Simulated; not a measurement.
# Counting the atoms in a cell of LaZn₂

LaZn₂, orthorhombic, space group Imma (No. 74), a = 4.612 Å, b = 7.528 Å and c = 7.303 Å. The picture shows the structure after relaxing cell and atoms with PBEsol.

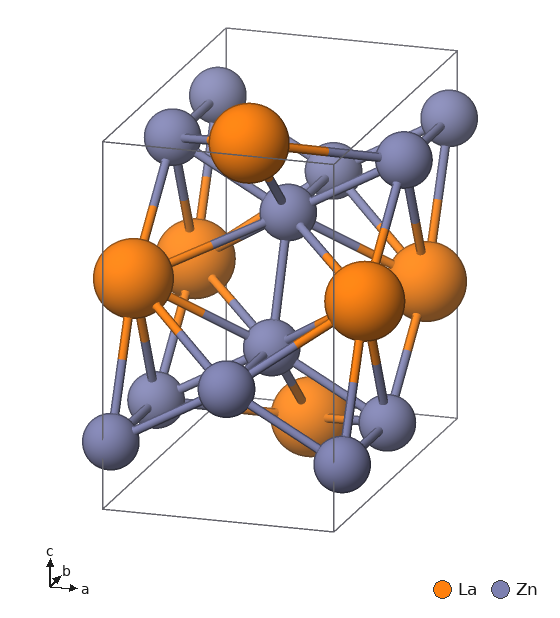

An atom on a face belongs half to this cell, one on an edge a quarter and one at a corner an eighth, since the neighbouring cells share it. That gives:

```
element      place  drawn  share of each  atoms
     La  on a face      4            1/2      2
     La     inside      2              1      2
     Zn  on a face      8            1/2      4
     Zn     inside      4              1      4
```

So the cell holds 4 La and 8 Zn, which is four formula units of LaZn₂.

Its volume is 253.58 Å³ and the atoms in it weigh 1078.66 u, so the density is 1078.66 × 1.6605 / 253.58 = 7.06 g/cm³.

Whether LaZn₂ takes this structure at room conditions isn't tested here.

Cost of the run (cell relaxation, PBEsol, LaZn2, 6 atoms, k-mesh 10×10×10, cutoff 420 eV): 3.9 min of wall time on 4 threads of Arm Neoverse N1, shared host.
